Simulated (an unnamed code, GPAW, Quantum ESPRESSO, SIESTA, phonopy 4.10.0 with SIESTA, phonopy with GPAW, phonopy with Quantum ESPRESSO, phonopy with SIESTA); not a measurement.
The system is HCl, space group I4mm.

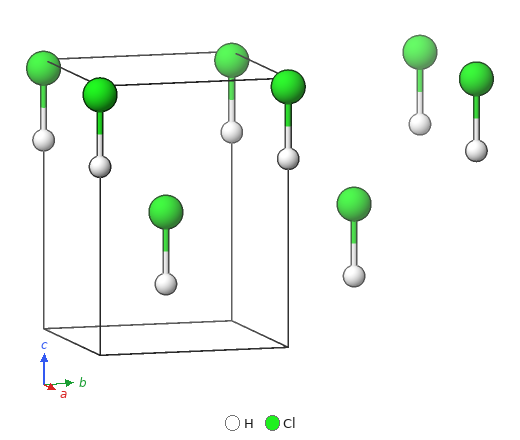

The structure (hydrogen white, chlorine green). 1×2×1 conventional cells are drawn. Some periodic images of atoms are drawn too.

```
H Cl
1.0
    -1.80199    1.80199    2.49432
     1.80199   -1.80199    2.49432
     1.80199    1.80199   -2.49432
H Cl
1 1
Direct
  0.70037 0.70037 0.00000
  0.96763 0.96763 0.00000
```

Method: DFT LDA, numerical atomic orbitals (DZP), PseudoDojo norm-conserving pseudopotentials converted to PSML (phonopy 4.10.0 with SIESTA 5.4.2). Run with grid guard on, DZP basis, cutoff 800 Ry, orbital energy shift 0.005 Ry, smearing width 0.01 eV, 4×4×4 k-mesh, 2×2×2 supercell, displacement 0.03 Å, n displaced cells 4.

No LO-TO term; unit eigenvectors of the mass-weighted matrix.

Give the vibrational modes at Γ at this level of theory.

2 atoms give 6 modes, of which three are translations at zero and 3 are optical. In the optical mode the centre of mass rests, so H takes the share M(Cl)/(M(H) + M(Cl)) = 97 % of the kinetic energy. The highest mode in this list at Γ lies at 2631.4 cm⁻¹. 2 modes are imaginary, down to 120.1i cm⁻¹: the energy falls along them.

The modes at Γ (shares of kinetic energy by element, %) (negative means imaginary):

```
mode  frequency (cm⁻¹)  H %  Cl %
   1            -120.1   97     3
   2            -120.1   97     3
   3               0.0    3    97
   4               0.0    3    97
   5               0.0    3    97
   6            2631.4   97     3
```

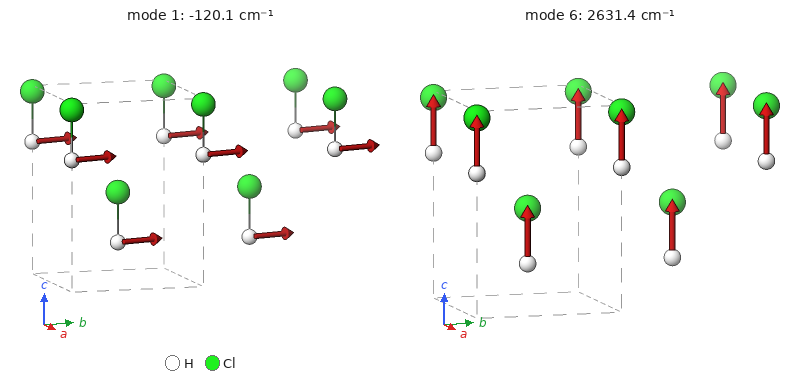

Displacement patterns of modes 1 and 6 at Γ; arrows are exaggerated. 1×2×1 conventional cells are drawn.

Cost of the run (SIESTA, forces on displaced supercells, LDA, HCl, 2 atoms in the unit cell, k-mesh 4×4×4, basis DZP, supercell 2×2×2): 86 s of wall time on 4 threads of Arm Neoverse V2, shared host.

[Host names and launcher messages were left out of these logs when they were recorded.]

[Logs are printed without paths, hosts, clocks, repeated set-up lines and the standing remarks that a program may print on its own settings, such as how far it seeks lower states.]

[Hosts, paths, dates, database ids (printed as entryN), source tags and the programs' standing remarks are cut or masked in the printed files.]

[This study's Quantum ESPRESSO runs used version 7.5.]
